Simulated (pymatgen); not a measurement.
# KCrF₃: X-ray powder diffraction

KCrF₃ in the monoclinic space group C2/m, a = 7.977 Å, b = 8.575 Å, c = 5.826 Å and β = 133.1°. This is a computed pattern, not a measured one: kinematic X-ray intensities for X-rays of 0.8266 Å from 2° to 20°, with the atoms at rest and neutral spherical atoms. Lines under 1 % of the strongest are left out.

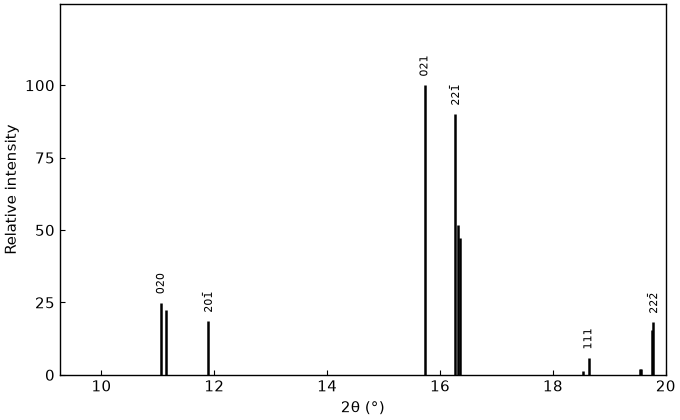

The strongest line is (021) at 2θ = 15.73°, which by Bragg's law belongs to a spacing of 3.020 Å. The next strongest, (221̄) at 16.27°, reaches 90 % of it. The first line, (020) at 11.06°, comes from the widest-spaced planes that reflect noticeably, 4.288 Å apart. h + k is even for every line, because the cell is C-centred.

The nine strongest lines:

```
2θ (°)  d (Å)   hkl  planes  relative intensity
 11.06  4.288   020       2                  25
 11.15  4.253   001       2                  22
 11.90  3.988  201̄       2                  18
 15.73  3.020   021       4                 100
 16.27  2.920  221̄       4                  90
 16.32  2.912   200       2                  52
 16.35  2.907  202̄       2                  47
 19.76  2.409   220       4                  15
 19.78  2.406  222̄       4                  18
```

Run time: 2.5 s on 1 thread of Arm Neoverse N1, shared host (pymatgen, X-ray powder pattern, KCrF3).
